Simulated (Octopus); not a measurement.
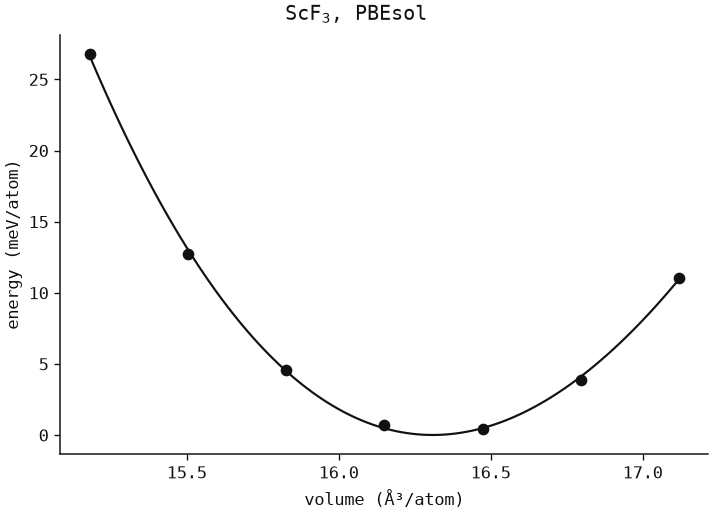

Plotted: energy against volume for ScF₃, space group Pm-3m (No. 221).

Cell as given: a = 4.012 Å, b = 4.012 Å, c = 4.012 Å, α = 90.00°, β = 90.00°, γ = 90.00°; 4 atoms.

How it was computed, with Octopus 16.4: DFT on a real-space grid with pseudopotentials, no spin polarisation; energies at scaled volumes of the given cell, shape and fractions fixed, counted from the fit's minimum, third-order Birch-Murnaghan fit. Level: PBEsol.

- k mesh: 7×7×7
- occupations: Fermi–Dirac
- smearing width: 0.05 eV
- potentials: pseudodojo_pbesol
- program settings: grid points 34,34,34

Q: What equilibrium volume and bulk modulus follow from the curve?

A: A third-order Birch–Murnaghan fit gives V0 = 16.31 Å³/atom, B0 = 95.5 GPa and B′ = 4.7.

Cost: 7 of the runs behind this (PBEsol equation of state; inputs of 4 atoms) needed 4.2 to 31 min of wall time each (median 4.4 min), on one thread of AMD EPYC 7R43 (Zen 3). The hosts were shared with other jobs, which can slow a run.
